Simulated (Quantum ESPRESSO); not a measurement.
# Bands of GaP along high-symmetry lines

GaP (space group R3̄m, No. 166), with a = 3.883 Å and c = 18.939 Å. The bands below were computed with PBEsol in Quantum ESPRESSO (a plane-wave cutoff of 612 eV and 6 × 6 × 6 k-points). Dots are the computed points. Zero is the top of the valence band.

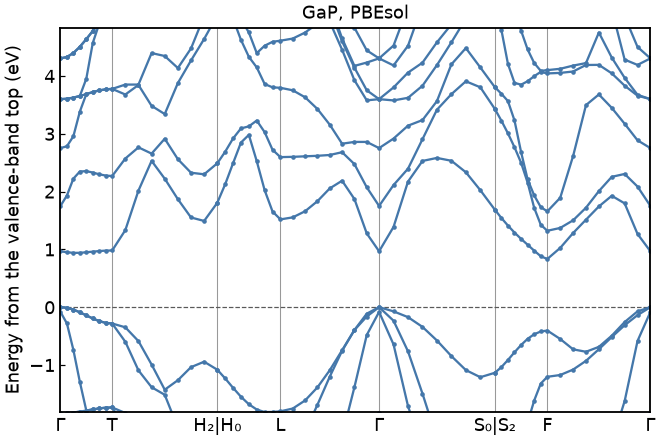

Along this path the valence-band top lies at Γ and the conduction-band bottom at F. That makes an indirect gap of 0.83 eV. Vertical transitions start at 0.96 eV, between Γ and T (about 12 % of the way from Γ). PBEsol as a rule gives too small a gap, so the measured one is probably larger. GaP normally takes another structure (F4̄3m).

| point | highest filled (eV) | lowest empty (eV) | difference (eV) |
| --- | --- | --- | --- |
| Γ | 0.00 | 0.97 | 0.97 |
| T | −0.28 | 0.98 | 1.26 |
| H₂ | −1.08 | 1.80 | 2.89 |
| H₀ | −1.08 | 1.80 | 2.89 |
| L | −1.80 | 1.52 | 3.32 |
| S₀ | −1.14 | 1.69 | 2.82 |
| S₂ | −1.14 | 1.69 | 2.82 |
| F | −0.40 | 0.83 | 1.24 |

Cost of the run (Quantum ESPRESSO's pw.x, bands at fixed density, PBEsol, GaP, 4 atoms, cutoff 45 Ry): 46 s of wall time on 4 MPI ranks of Arm Neoverse V2, shared host. The earlier runs whose files it reads are not counted.

[This study's Quantum ESPRESSO runs used version 7.5.]
